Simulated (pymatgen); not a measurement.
# X-ray and neutron powder patterns of Na₃MnF₆

Na₃MnF₆ in the monoclinic space group P2₁/c; a = 5.471 Å, b = 5.683 Å, c = 9.670 Å and β = 123.4°. The two patterns below are simulations from the same structure, for X-rays of 1.39222 Å and neutrons of 1.1545 Å (without magnetic scattering). The axis d doesn’t depend on the wavelength, so lines of the same planes stand at the same place.

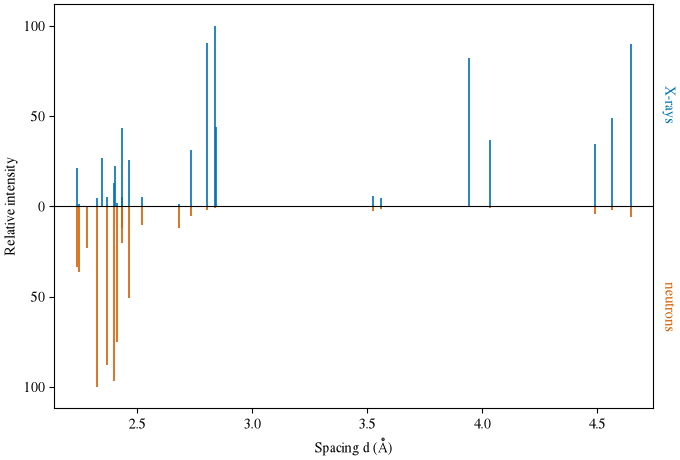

In the range that both cover, (111) (d = 2.838 Å) is the strongest line with X-rays and (022) (d = 2.323 Å) with neutrons. (022) goes from 4 % with X-rays to 100 % with neutrons. (111) goes from 100 % with X-rays to 1 % with neutrons. X-rays scatter from electrons, so Mn with 25 of them outweighs F with 9, and the atoms' scattering falls off towards small d. Neutrons scatter from nuclei, without such a fall-off, and with scattering lengths that have nothing to do with the number of electrons: −3.7 fm for Mn, 3.6 fm for Na and 5.7 fm for F. The negative sign of Mn means a phase opposite to that of the other nuclei. The X-ray pattern was computed with the atoms at rest, the neutron pattern with B factors of 1.1 to 1.6 Å². Both patterns are scaled to their strongest line in the range shown; lines under about 1 % are missing.

Wall times of the underlying runs (pymatgen, Na3MnF6), all on 1 thread of AMD EPYC 9R45 (Zen 5), shared host:

| run | wall time |
| --- | --- |
| X-ray powder pattern | 1.1 s |
| neutron powder pattern | 1.1 s |
